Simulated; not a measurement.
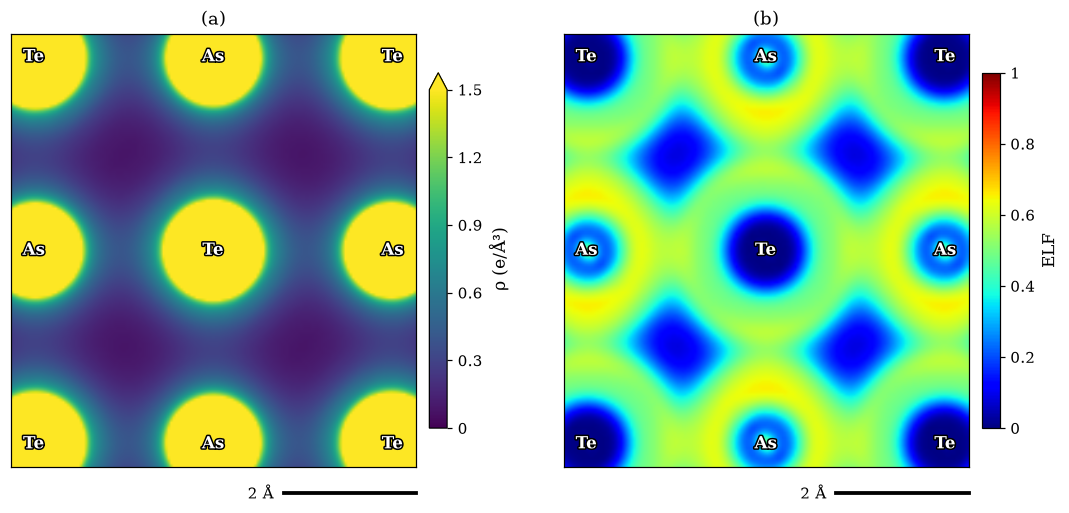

*TeAs. (a) valence electron density; (b) ELF on the (001) plane of the conventional cell.*

Space group Fmmm; a structure from a database of computed crystals, not necessarily the ambient phase; changed on purpose from its base cell (normal strain along x -0.0733, normal strain along y +0.1100); computed without spin polarisation.

All numbers below come from DFT PBE+D3(BJ), scalar-relativistic, plane waves, PAW.

**What does the map show?**

- The plane passes through Te and As nuclei.
- Te–As (2.71 Å): the density is about 0.41 e/Å³ at the midpoint; the ELF peaks at about 0.65 between the atoms.
- Te–As (2.93 Å): the density is about 0.3 e/Å³ at the midpoint; the ELF peaks at about 0.65 between the atoms.
- Between the atoms the lowest density in this plane is 0.09 e/Å³.

Timing: the PBE+D3(BJ) single point behind this (2 atoms in its input) took 26 s (wall time) on one thread of Arm Neoverse V2, with a peak memory of 0.58 GiB. The host was shared, so the time is rough. The program was a development build.
